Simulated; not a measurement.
# Phonon dispersion of Pd

Palladium (Pd) in the cubic space group Fm3̄m; a = 3.890 Å. The plot shows phonons computed with PBE+D3(BJ) by linear response on a 4 × 4 × 4 mesh of wavevectors (a plane-wave cutoff of 420 eV and 24 × 24 × 24 k-points), at the computed lattice constants. The density of states beside it is slightly smoothed.

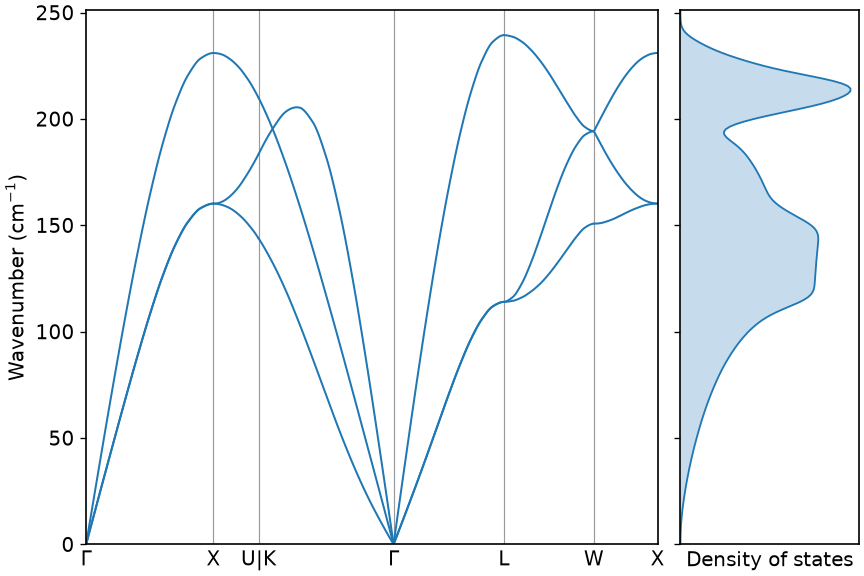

There is one atom in the primitive cell, so all three branches are acoustic. The highest frequency on these lines is 239 cm⁻¹, at L. The density of states peaks near 214 cm⁻¹; half of all modes lie below 148 cm⁻¹. Along Γ–X, for example, the two lowest branches coincide: they are the transverse acoustic pair, which reaches 160 cm⁻¹ at X. The slopes of the acoustic branches next to Γ give speeds of sound towards X of 2.6 km/s for the two transverse waves and 4.2 km/s for the longitudinal one.

Measured cost: 3.8 min on 4 threads of Intel Xeon 6975P-C (Granite Rapids), shared host (DFPT phonons, PBE+D3(BJ), Pd, 1 atom, k-mesh 24×24×24, cutoff 420 eV, q-mesh 4×4×4).
